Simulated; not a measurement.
## ZrO2: deformation potentials from strained cells

What does a small strain do to the gap and valleys of ZrO2? The cell was relaxed beforehand at this level; its volume lies 0.6 % under that of the starting entry.

Main program and level: unnamed code; DFT PBEsol, scalar-relativistic, plane waves, PAW; PAW set soft_1.

## Step 1: Starting point

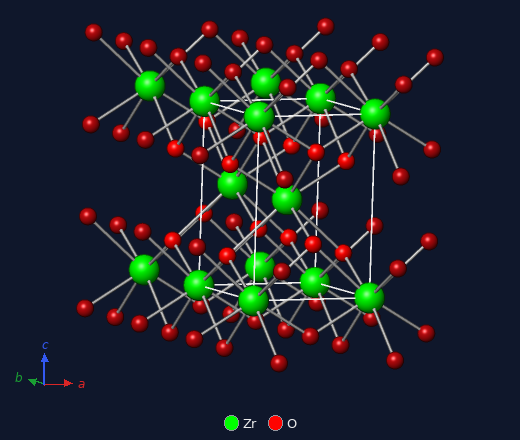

The starting structure, seen slightly off an axis (zirconium green, oxygen red). 1×2×1 cells are drawn. Some periodic images of atoms are drawn too.

## Step 2: Tight relaxation

The runs that follow take small differences, which need a base closer to rest than an ordinary relaxation gives.

input.yaml reads:

```yaml
crystal:
  lattice:
    - [3.5844278477, 0.0, 0.0]
    - [0.0, 3.5844278477, 0.0]
    - [0.0, 0.0, 5.1787548751]
  atoms:
    - { symbol: Zr, position: [0.0, 0.0, 0.0] }
    - { symbol: Zr, position: [0.5, 0.5, 0.5] }
    - { symbol: O, position: [0.0, 0.5, 0.201231547] }
    - { symbol: O, position: [0.0, 0.5, 0.701231547] }
    - { symbol: O, position: [0.5, 0.0, 0.298768453] }
    - { symbol: O, position: [0.5, 0.0, 0.798768453] }
kpoints:
  mp_grid: { grid: [6, 6, 4] }
hamiltonian:
  xc: pbesol
  pseudopotentials: { kind: paw, paw: { folder: soft_1 }, xc_functional: pbe }
scf:
  occupations: { method: fixed }
output:
  forces: true
  stress: true
  eigenvalues: true
  write_density: true
  write_potential: true
  elf: true
  volumetric_format: npy
basis:
  ecutwfc: 600.0
relax:
  adjacent_minimum: "off"
  f_tol: 0.001
  max_steps: 60
  cell: { stress_tol: 0.01 }
```

Started as:

```bash
$ dft run input.yaml --threads 8 --pin off --max-ram 16384MiB --backend cpu --events-out ev --progress --plain --runs-dir out
```

Numbers of over 12 decimals in the logs are rounded to 6 here.

The log of the run:

```text
Engine: dft, aarch64-unknown-linux-gnu
Pseudopotentials: kind: paw
Pseudopotential: Zr, paw, valence charge 12, recommended cutoff 420 eV (normal), soft_1/Zr.paw
Pseudopotential: O, paw, valence charge 6, recommended cutoff 420 eV (normal), soft_1/O.paw
Functional definition: PBEsol
  exchange = pbesol_x
  correlation = pbesol_c
Crystal: 6 atoms, lattice volume = 66.537 Å³
[...]
cell:  # Å, volume = 66.5332 Å³
    - [3.584438, 0, 0]
    - [0, 3.584438, 0]
    - [0, 0, 5.178411]
  atoms:
    - { symbol: Zr, position: [0, 0, 0] }
    - { symbol: Zr, position: [0.500000, 0.500000, 0.500000] }
    - { symbol: O, position: [0, 0.500000, 0.201215] }
    - { symbol: O, position: [0, 0.500000, 0.701215] }
    - { symbol: O, position: [0.500000, 0, 0.298785] }
    - { symbol: O, position: [0.500000, 0.0, 0.798785] }
[key lines of the parts left out:]
SCF converged after 4 iterations
Free energy (F): -10511.465605 eV
Fermi energy:    11.191927 eV
P = ⅓ Tr σ = 0.0009 GPa (0.009 kbar)
```

Run time: 5.5 s. Hardware: 8 threads of Arm Neoverse V1, shared host; peak memory 0.54 GiB; 37 s of CPU time.

Little changed from the start: no atom moved by 0.005 Å and no cell edge by 0.1 %.

A gap read on the k-mesh alone can miss the band edges.

Numbers from this step:

```
free energy                         : -10511.4656 eV
pressure                            : 9.09e-4 GPa
energy per atom                     : -1751.9109 eV
volume per atom                     : 11.09 Å³/atom
VBM k                               : 0.1667, 0.1667, 0
CBM k                               : 0, 0, 0
gap on the ground-state mesh        : 4.024 eV
direct gap on the ground-state mesh : 4.123 eV
```

## Step 3: Effective masses

Central differences along 13 directions give the curvature at each extremum. Two step lengths are used, which the caption names.

input.yaml reads:

```yaml
crystal:
  lattice:
    - [3.5844375857, 0.0, 0.0]
    - [0.0, 3.5844375857, 0.0]
    - [0.0, 0.0, 5.1784108663]
  atoms:
    - { symbol: Zr, position: [0.0, 0.0, 0.0] }
    - { symbol: Zr, position: [0.5, 0.5, 0.5] }
    - { symbol: O, position: [0.0, 0.5, 0.2012147424] }
    - { symbol: O, position: [0.0, 0.5, 0.7012147424] }
    - { symbol: O, position: [0.5, 0.0, 0.2987852576] }
    - { symbol: O, position: [0.5, 0.0, 0.7987852576] }
kpoints:
  mp_grid: { grid: [6, 6, 4] }
hamiltonian:
  xc: pbesol
  pseudopotentials: { kind: paw, paw: { folder: soft_1 }, xc_functional: pbe }
scf:
  occupations: { method: gaussian, width: 0.01 }
  n_extra_bands: 12
output:
  eigenvalues: true
  eigenstates:
    kpoints:
      - [0.0, 0.0, 0.0]
      - [0.004563848, 0.0, 0.0]
      - [0.0, 0.004563848, 0.0]
      - [0.0, 0.0, 0.006593357]
      - [0.003227128, 0.003227128, 0.0]
      - [0.003227128, -0.003227128, 0.0]
      - [0.003227128, 0.0, 0.004662208]
      - [0.003227128, 0.0, -0.004662208]
      [... 204 more points cut here ...]
basis:
  ecutwfc: 600.0
checkpoint:
  read: start.run
  write: ck
  compress: false
  write_wavefunctions: false
  write_every: 100000
```

The log of the run:

```text
Warning: checkpoint.read: basis.xc_grid differs: saved 2, current 1 (points along each axis for each point of the dense box; where the key is left out runs that use forces, runs that use the stress, dielectric runs by a finite field, finite-displacement phonons, runs of phonons.displacement_patterns under a GGA or a meta-GGA, phonons by method: dfpt, dielectric runs by the response, runs on support functions, runs on [...]
[...]
--- Band table (eV; the first three rows and the last of 30) ---
  k-point 0: bands = [... 20 lower, 10.5788, 11.0806, 11.0927, 11.0927, 15.2162, 15.7208, 16.4108, 16.4941, ... 8 higher]
  k-point 1: bands = [... 20 lower, 10.3908, 10.3908, 11.1373, 11.1373, 15.3759, 15.9654, 16.2728, 16.4663, ... 8 higher]
  k-point 2: bands = [... 20 lower, 10.7126, 10.7126, 11.1816, 11.1816, 15.7944, 15.7944, 16.3952, 16.3952, ... 8 higher]
  k-point 29: bands = [... 20 lower, 9.7912, 9.7912, 11.1674, 11.1674, 16.4061, 16.4061, 16.8277, 16.8277, ... 8 higher]
[key lines of the parts left out:]
SCF converged after 2 iterations
Free energy (F): -10511.465617 eV
Fermi energy:    13.204066 eV
```

Elapsed: 5.8 s, on 8 threads; peak memory 0.69 GiB; 42 s of CPU time.

This step gave:

* gap: 4.004 eV
* least direct gap at the extrema: 4.123 eV

Principal masses from central differences at 0.008 and 0.03 1/Å; none where several bands meet, where no mass tensor could be fitted or where the gap at the point is too small for a parabola. Band extrema:

```csv
band,point,k1,k2,k3,valleys in the zone,degeneracy,E - E_VBM (eV),direct gap there (eV),m1 (m_e),m2 (m_e),m3 (m_e),DOS mass of one valley (m_e),conductivity mass (m_e),non-parabolicity (1/eV)
conduction,Γ,0,0,0,1,1,4.004,4.123,0.573,0.573,2.15,0.89,0.758,-
conduction,X,0,-0.5,0,2,2,4.428,4.55,-,-,-,-,-,-
valence,Γ-M 0.43,0.2163,0.2163,0,4,1,0,4.804,0.69,2.3,14.1,2.82,1.54,-
valence,Z,0,0,-0.5,1,2,-0.0305,4.613,-,-,-,-,-,-
```

The refined gap is 4.004 eV, 20 meV under the value on the ground-state mesh, which misses an extremum.

## Step 4: Strained cell: uniform, +0.5 %

Uniform scaling of the cell gives the volume potentials and the stiffness against it.

The cell differs from the one that the last finished run ended in (a 3.584 → 3.602 Å, b 3.584 → 3.602 Å, c 5.178 → 5.204 Å).

input.yaml reads:

```yaml
crystal:
  lattice:
    - [3.6023597737, 0.0, 0.0]
    - [0.0, 3.6023597737, 0.0]
    - [0.0, 0.0, 5.2043029206]
  atoms:
    - { symbol: Zr, position: [0.0, 0.0, 0.0] }
    - { symbol: Zr, position: [0.5, 0.5, 0.5] }
    - { symbol: O, position: [0.0, 0.5, 0.2012147424] }
    - { symbol: O, position: [0.0, 0.5, 0.7012147424] }
    - { symbol: O, position: [0.5, 0.0, 0.2987852576] }
    - { symbol: O, position: [0.5, 0.0, 0.7987852576] }
kpoints:
  mp_grid: { grid: [4, 4, 4] }
hamiltonian:
  xc: pbesol
  pseudopotentials: { kind: paw, paw: { folder: soft_1 }, xc_functional: pbe }
scf:
  occupations: { method: gaussian, width: 0.01 }
  n_extra_bands: 9
output:
  forces: true
  stress: true
  eigenvalues: true
  eigenstates:
    kpoints:
      - [0.0, 0.0, 0.0]
      - [0.0, 0.5, 0.0]
      - [0.5, 0.0, 0.0]
      - [-0.21627841, -0.21627841, 0.0]
      - [-0.21627841, 0.21627841, 0.0]
  write_potential: true
  volumetric_format: npy
basis:
  ecutwfc: 600.0
relax:
  adjacent_minimum: "off"
  f_tol: 0.002
  max_steps: 30
```

The log of the run:

```text
[...]
--- Relaxed structure (4 steps of the walk, 4 accepted, 0 SCFs on fresh bases) ---
  F+E_penalty+E_count = -10511.45674857 eV   max|allowed force component| = 1.922e-3 eV/Å
  atoms:
    - { symbol: Zr, position: [0, 0, 0] }
    - { symbol: Zr, position: [0.500000, 0.500000, 0.500000] }
    - { symbol: O, position: [0, 0.500000, 0.198184] }
    - { symbol: O, position: [0, 0.500000, 0.698184] }
    - { symbol: O, position: [0.500000, 0, 0.301816] }
    - { symbol: O, position: [0.500000, 0, 0.801816] }
[key lines of the parts left out:]
SCF converged after 4 iterations
Free energy (F): -10511.456749 eV
Fermi energy:    12.954710 eV
P = ⅓ Tr σ = -2.8278 GPa (-28.278 kbar)
```

The job ended after 3.4 s (8 threads; peak memory 0.51 GiB; 22 s of CPU time).

Step by step:

```csv
step,energy less that of the first step (eV),largest force component (eV/Å)
1,0.0000,0.0740
2,-0.0013,0.0508
3,-0.0024,0.0028
4,-0.0024,0.0019
```

The run keeps the 16 symmetry operations that it works with, so distortions that break them were not tested.

The atoms that moved most (Å):

```csv
atom,dx,dy,dz,length
O4,0.000,0.000,-0.016,0.016
O3,0.000,0.000,-0.016,0.016
O5,0.000,0.000,0.016,0.016
O6,0.000,0.000,0.016,0.016
```

The relaxed structure:

```cif
data_structure
_symmetry_space_group_name_H-M 'P 1'
_symmetry_Int_Tables_number 1
_cell_length_a 3.6024
_cell_length_b 3.6024
_cell_length_c 5.2043
_cell_angle_alpha 90.000
_cell_angle_beta 90.000
_cell_angle_gamma 90.000
_cell_volume 67.54
loop_
_atom_site_label
_atom_site_type_symbol
_atom_site_fract_x
_atom_site_fract_y
_atom_site_fract_z
_atom_site_occupancy
Zr1 Zr 0.00000 0.00000 0.00000 1
Zr2 Zr 0.50000 0.50000 0.50000 1
O3 O 0.00000 0.50000 0.19818 1
O4 O 0.00000 0.50000 0.69818 1
O5 O 0.50000 0.00000 0.30182 1
O6 O 0.50000 0.00000 0.80182 1
```

From the run's Fermi level; bands 1 to 24 are filled. Levels at the listed points:

```csv
k1,k2,k3,band 22 (eV),band 23 (eV),band 24 (eV),band 25 (eV),band 26 (eV),band 27 (eV)
0,0,0,-2.117,-2.117,-2.111,1.983,2.501,3.225
0,0.5,0,-3.429,-2.099,-2.099,2.396,2.396,3.372
0.5,0,0,-3.429,-2.099,-2.099,2.396,2.396,3.372
-0.2163,-0.2163,0,-2.342,-2.163,-1.973,2.809,2.98,3.084
-0.2163,0.2163,0,-2.342,-2.163,-1.973,2.809,2.98,3.084
```

The pressure is -2.83 GPa.

From the first step to the last the energy fell by 0.002 eV, and the largest move was 0.016 Å (O3 and 3 other atoms alike).

## Step 5: Strained cell: uniform, -0.5 %

The same strain reversed: the difference of the two runs gives the linear term.

The cell differs from the one that the last finished run ended in (a 3.602 → 3.567 Å, b 3.602 → 3.567 Å, c 5.204 → 5.153 Å).

input.yaml, as its differences from that of step 4:

```diff
@@ -2,5 +2,5 @@
   lattice:
-    - [3.6023597737, 0.0, 0.0]
-    - [0.0, 3.6023597737, 0.0]
-    - [0.0, 0.0, 5.2043029206]
+    - [3.5665153978, 0.0, 0.0]
+    - [0.0, 3.5665153978, 0.0]
+    - [0.0, 0.0, 5.1525188119]
   atoms:
```

The log of the run:

```text
[...]
Crystal: 6 atoms, lattice volume = 65.540 Å³
Basis set: ecut = 600 eV, 2189 PW (Γ), exchange–correlation on 60×60×90 points (8 copies of the dense FFT grid, shifted against one another)
Bands: 33, of which v1, the nominal top of the filled ones, is band 24 counted from 1 (23 counted from 0)
Symmetry: 16 space group operations
[...]
--- Relaxed structure (4 steps of the walk, 4 accepted, 0 SCFs on fresh bases) ---
  F+E_penalty+E_count = -10511.45626988 eV   max|allowed force component| = 1.251e-4 eV/Å
  atoms:
    - { symbol: Zr, position: [0, 0, 0] }
    - { symbol: Zr, position: [0.500000, 0.500000, 0.5] }
    - { symbol: O, position: [0, 0.500000, 0.204292] }
    - { symbol: O, position: [0, 0.500000, 0.704292] }
    - { symbol: O, position: [0.500000, 0, 0.295708] }
    - { symbol: O, position: [0.500000, 0, 0.795708] }
[key lines of the parts left out:]
SCF converged after 4 iterations
Free energy (F): -10511.456270 eV
Fermi energy:    13.480733 eV
P = ⅓ Tr σ = 3.0572 GPa (30.572 kbar)
```

The job ended after 3.3 s (8 threads; peak memory 0.5 GiB).

The steps of the relaxation:

```csv
step,energy less that of the first step (eV),largest force component (eV/Å)
1,0.0000,0.0755
2,-0.0012,0.0513
3,-0.0023,0.0029
4,-0.0023,0.0001
```

The run keeps the 16 symmetry operations that it works with, so distortions that break them were not tested.

The atoms that moved most (Å):

```csv
atom,dx,dy,dz,length
O4,0.000,0.000,0.016,0.016
O3,0.000,0.000,0.016,0.016
O6,0.000,0.000,-0.016,0.016
O5,0.000,0.000,-0.016,0.016
```

The relaxed structure:

```xyz
6
Lattice="3.5665 0.0000 0.0000 0.0000 3.5665 0.0000 0.0000 0.0000 5.1525" Properties=species:S:1:pos:R:3 pbc="T T T"
Zr    0.0000    0.0000    0.0000
Zr    1.7833    1.7833    2.5763
O     0.0000    1.7833    1.0526
O     0.0000    1.7833    3.6289
O     1.7833    0.0000    1.5236
O     1.7833    0.0000    4.0999
```

From the run's Fermi level; bands 1 to 24 are filled. Levels at the listed points:

```csv
k1,k2,k3,band 22 (eV),band 23 (eV),band 24 (eV),band 25 (eV),band 26 (eV),band 27 (eV)
0,0,0,-2.159,-2.127,-2.127,2.018,2.51,3.107
0,0.5,0,-3.5,-2.151,-2.151,2.453,2.453,3.436
0.5,0,0,-3.5,-2.151,-2.151,2.453,2.453,3.436
-0.2163,-0.2163,0,-2.275,-2.152,-2.033,2.788,3.053,3.089
-0.2163,0.2163,0,-2.275,-2.152,-2.033,2.788,3.053,3.089
```

The pressure is 3.06 GPa.

From the first step to the last the energy fell by 0.002 eV, and the largest move was 0.016 Å (O4 and 3 other atoms alike).

## Step 6: Strained cell: along x, +0.5 %

A stretch along x gives the potentials and stresses for that axis.

The cell differs from the one that the last finished run ended in (a 3.567 → 3.602 Å, b 3.567 → 3.584 Å, c 5.153 → 5.178 Å).

input.yaml, as its differences from that of step 5:

```diff
@@ -2,5 +2,5 @@
   lattice:
-    - [3.5665153978, 0.0, 0.0]
-    - [0.0, 3.5665153978, 0.0]
-    - [0.0, 0.0, 5.1525188119]
+    - [3.6023597737, 0.0, 0.0]
+    - [0.0, 3.5844375857, 0.0]
+    - [0.0, 0.0, 5.1784108663]
   atoms:
```

The log of the run:

```text
[...]
Crystal: 6 atoms, lattice volume = 66.866 Å³
Basis set: ecut = 600 eV, 2213 PW (Γ), exchange–correlation on 60×60×90 points (8 copies of the dense FFT grid, shifted against one another)
Bands: 33, of which v1, the nominal top of the filled ones, is band 24 counted from 1 (23 counted from 0)
Symmetry: 8 space group operations
[...]
F+E_penalty+E_count = -10511.46376170 eV   max|allowed force component| = 3.149e-4 eV/Å
  atoms:
    - { symbol: Zr, position: [0.0, 0, -0.000351657] }
    - { symbol: Zr, position: [0.500000, 0.500000, 0.500352] }
    - { symbol: O, position: [0.0, 0.500000, 0.200702] }
    - { symbol: O, position: [0.0, 0.500000, 0.700235] }
    - { symbol: O, position: [0.500000, 0, 0.299298] }
    - { symbol: O, position: [0.500000, 0, 0.799765] }
[key lines of the parts left out:]
SCF converged after 5 iterations
Free energy (F): -10511.463762 eV
Fermi energy:    13.124330 eV
P = ⅓ Tr σ = -1.0753 GPa (-10.753 kbar)
```

Run time: 4.3 s. Hardware: 8 threads; peak memory 0.53 GiB.

Step by step:

```csv
step,energy less that of the first step (eV),largest force component (eV/Å)
1,0.0000,0.0852
2,-0.0003,0.0306
3,-0.0003,0.0122
4,-0.0004,0.0003
```

The run keeps the 8 symmetry operations that it works with, so distortions that break them were not tested.

Final coordinates:

```
Zr O
1.0
     3.60236    0.00000    0.00000
     0.00000    3.58444    0.00000
     0.00000    0.00000    5.17841
Zr O
2 4
Direct
  0.00000 0.00000 0.99965
  0.50000 0.50000 0.50035
  0.00000 0.50000 0.20070
  0.00000 0.50000 0.70024
  0.50000 0.00000 0.29930
  0.50000 0.00000 0.79976
```

From the run's Fermi level; bands 1 to 24 are filled. Levels at the listed points:

```csv
k1,k2,k3,band 22 (eV),band 23 (eV),band 24 (eV),band 25 (eV),band 26 (eV),band 27 (eV)
0,0,0,-2.131,-2.113,-2.103,1.987,2.506,3.217
0,0.5,0,-3.439,-2.107,-2.107,2.425,2.425,3.388
0.5,0,0,-3.452,-2.088,-2.088,2.392,2.392,3.401
-0.2163,-0.2163,0,-2.299,-2.161,-1.974,2.804,3.002,3.083
-0.2163,0.2163,0,-2.299,-2.161,-1.974,2.804,3.002,3.083
```

From the first step to the last the energy fell by 0.000 eV, and the largest move was 0.005 Å (O6 and 1 other atom alike).

## Step 7: Strained cell: along x, -0.5 %

The same strain reversed: the difference of the two runs gives the linear term.

The cell differs from the one that the last finished run ended in (a 3.602 → 3.567 Å).

input.yaml, as its differences from that of step 6:

```diff
@@ -2,3 +2,3 @@
   lattice:
-    - [3.6023597737, 0.0, 0.0]
+    - [3.5665153978, 0.0, 0.0]
     - [0.0, 3.5844375857, 0.0]
```

The log of the run:

```text
[...]
Crystal: 6 atoms, lattice volume = 66.201 Å³
Basis set: ecut = 600 eV, 2193 PW (Γ), exchange–correlation on 60×60×90 points (8 copies of the dense FFT grid, shifted against one another)
Bands: 33, of which v1, the nominal top of the filled ones, is band 24 counted from 1 (23 counted from 0)
Symmetry: 8 space group operations
[...]
--- Relaxed structure (4 steps of the walk, 4 accepted, 0 SCFs on fresh bases) ---
  F+E_penalty+E_count = -10511.46366359 eV   max|allowed force component| = 4.210e-4 eV/Å
  atoms:
    - { symbol: Zr, position: [0, 0.0, 0.000334753] }
    - { symbol: Zr, position: [0.5, 0.5, 0.499665] }
    - { symbol: O, position: [0, 0.5, 0.201635] }
    - { symbol: O, position: [0, 0.5, 0.702153] }
    - { symbol: O, position: [0.5, 0.0, 0.298365] }
    - { symbol: O, position: [0.5, 0.0, 0.797847] }
[key lines of the parts left out:]
SCF converged after 5 iterations
Free energy (F): -10511.463664 eV
Fermi energy:    13.302111 eV
P = ⅓ Tr σ = 1.1292 GPa (11.292 kbar)
```

Run time: 4.2 s. Hardware: 8 threads; peak memory 0.53 GiB.

Hardly anything moved in the relaxation; the energy changed by under 0.2 meV an atom.

From the run's Fermi level; bands 1 to 24 are filled. Levels at the listed points:

```csv
k1,k2,k3,band 22 (eV),band 23 (eV),band 24 (eV),band 25 (eV),band 26 (eV),band 27 (eV)
0,0,0,-2.162,-2.127,-2.109,2.02,2.511,3.18
0,0.5,0,-3.484,-2.138,-2.138,2.428,2.428,3.425
0.5,0,0,-3.471,-2.158,-2.158,2.464,2.464,3.41
-0.2163,-0.2163,0,-2.315,-2.151,-2.027,2.802,3.036,3.094
-0.2163,0.2163,0,-2.315,-2.151,-2.027,2.802,3.036,3.094
```

## Step 8: Strained cell: along z, +0.5 %

A stretch along z gives the potentials and stresses for that axis.

The cell differs from the one that the last finished run ended in (a 3.567 → 3.584 Å, c 5.178 → 5.204 Å).

input.yaml, as its differences from that of step 7:

```diff
@@ -2,5 +2,5 @@
   lattice:
-    - [3.5665153978, 0.0, 0.0]
+    - [3.5844375857, 0.0, 0.0]
     - [0.0, 3.5844375857, 0.0]
-    - [0.0, 0.0, 5.1784108663]
+    - [0.0, 0.0, 5.2043029206]
   atoms:
```

The log of the run:

```text
[...]
Crystal: 6 atoms, lattice volume = 66.866 Å³
Basis set: ecut = 600 eV, 2213 PW (Γ), exchange–correlation on 60×60×90 points (8 copies of the dense FFT grid, shifted against one another)
Bands: 33, of which v1, the nominal top of the filled ones, is band 24 counted from 1 (23 counted from 0)
Symmetry: 16 space group operations
[...]
--- Relaxed structure (4 steps of the walk, 4 accepted, 0 SCFs on fresh bases) ---
  F+E_penalty+E_count = -10511.46408386 eV   max|allowed force component| = 7.520e-4 eV/Å
  atoms:
    - { symbol: Zr, position: [0, 0, 0] }
    - { symbol: Zr, position: [0.5, 0.5, 0.5] }
    - { symbol: O, position: [0, 0.5, 0.199515] }
    - { symbol: O, position: [0, 0.5, 0.699515] }
    - { symbol: O, position: [0.5, 0, 0.300485] }
    - { symbol: O, position: [0.5, 0, 0.800485] }
[key lines of the parts left out:]
SCF converged after 3 iterations
Free energy (F): -10511.464084 eV
Fermi energy:    13.124134 eV
P = ⅓ Tr σ = -0.6925 GPa (-6.925 kbar)
```

Wall time 3.5 s (8 threads); peak memory 0.5 GiB.

From the run's Fermi level; bands 1 to 24 are filled. Levels at the listed points:

```csv
k1,k2,k3,band 22 (eV),band 23 (eV),band 24 (eV),band 25 (eV),band 26 (eV),band 27 (eV)
0,0,0,-2.163,-2.108,-2.108,2.023,2.514,3.252
0,0.5,0,-3.454,-2.142,-2.142,2.439,2.439,3.402
0.5,0,0,-3.454,-2.142,-2.142,2.439,2.439,3.402
-0.2163,-0.2163,0,-2.354,-2.149,-2.019,2.817,3.02,3.101
-0.2163,0.2163,0,-2.354,-2.149,-2.019,2.817,3.02,3.101
```

(Continued in part 2 of 2.)

[Launcher and loader lines and one remark on files are left out of these logs.]

[Logs are printed without paths, hosts, clocks, repeated set-up lines and the standing remarks that a program may print on its own settings, such as how far it seeks lower states.]

[Hosts, paths, dates, database ids (printed as entryN), source tags and the programs' standing remarks are cut or masked in the printed files.]
